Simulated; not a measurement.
# How the valence spectrum of HfTe₂ changes with photon energy

HfTe₂ in the trigonal space group P3̄m1, with a = 3.992 Å and c = 7.032 Å. Computed with LDA (a plane-wave cutoff of 420 eV and 12 × 12 × 6 k-points); the density of states was taken on 18 × 18 × 8 k-points. Each shell's density of states is weighted with its atomic cross section and its angular factor (linearly polarised light, analyser at 0°) and broadened (Gaussian of 0.1 eV, Lorentzian of 0.05 eV growing by 0.05 eV per eV of depth).

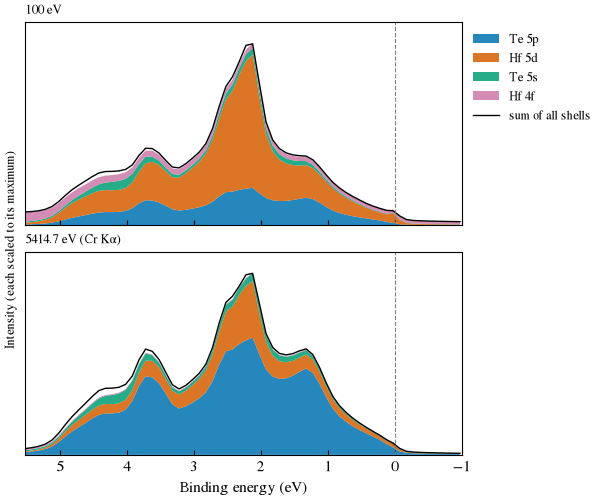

At 100 eV the plotted intensity is a mix of Hf 5d (56 %) and Te 5p (27 %). At 5414.7 eV the plotted intensity is mainly Te 5p (70 %) with Hf 5d (20 %). The share of Te 5p grows the most on going to the higher photon energy. Between 100 and 5414.7 eV the cross section per electron falls by a factor of 1100 for Hf 5d and of 510 for Te 5p. Other strong lines lie outside the plot: Te 5s at 10.7 eV and Hf 4f at 12.9 eV. Measured levels of such inner shells lie deeper. Spin–orbit coupling, left out here, splits the Hf 4f line. With the lifetime broadening chosen here, their tails reach into the plot and count in the shares.

The levels are Kohn–Sham ones, so measured peaks can lie elsewhere, and satellites and background are missing. Counted by oxidation states this would be a semiconductor: LDA makes gaps too small and may have closed this one. Spin–orbit coupling is left out; it splits the Hf 4f level in two, over 1 eV apart. LDA also puts this level too high.

Run time: 26 s on 2 threads of Arm Neoverse V2, shared host (SCF, fields at the nuclei and DOS, LDA, HfTe2, 3 atoms, k-mesh 12×12×6, cutoff 420 eV, dense mesh 18×18×8).
